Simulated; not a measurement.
# NiHO₂ monolayer from above and from the side

NiHO₂ monolayer; a = 3.032 Å and b = 2.853 Å in the plane at 118.1°. The picture shows the structure after relaxing the atoms with PBE+U.

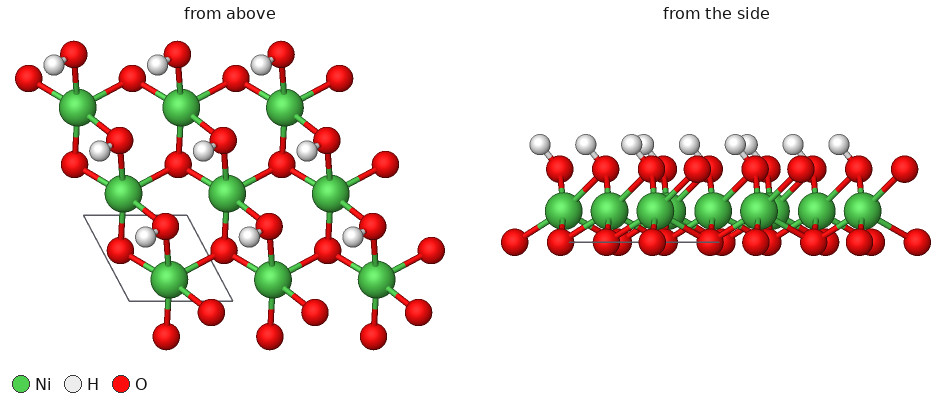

From bottom to top the planes hold O, Ni, O, H, and the layer measures 2.86 Å from the lowest to the highest nuclei. Around each Ni lie five O, at the corners of a distorted square pyramid, two at 1.90 Å and three at 1.98–2.03 Å. Each H has one O neighbour, 0.97 Å away.

Cost of the run (relaxation of atoms, PBE+U, spin-polarised, NiHO2, 4 atoms, k-mesh 10×10×1, cutoff 420 eV): 7.8 s of wall time on 4 threads of Intel Xeon Platinum 8488C (Sapphire Rapids), shared host.
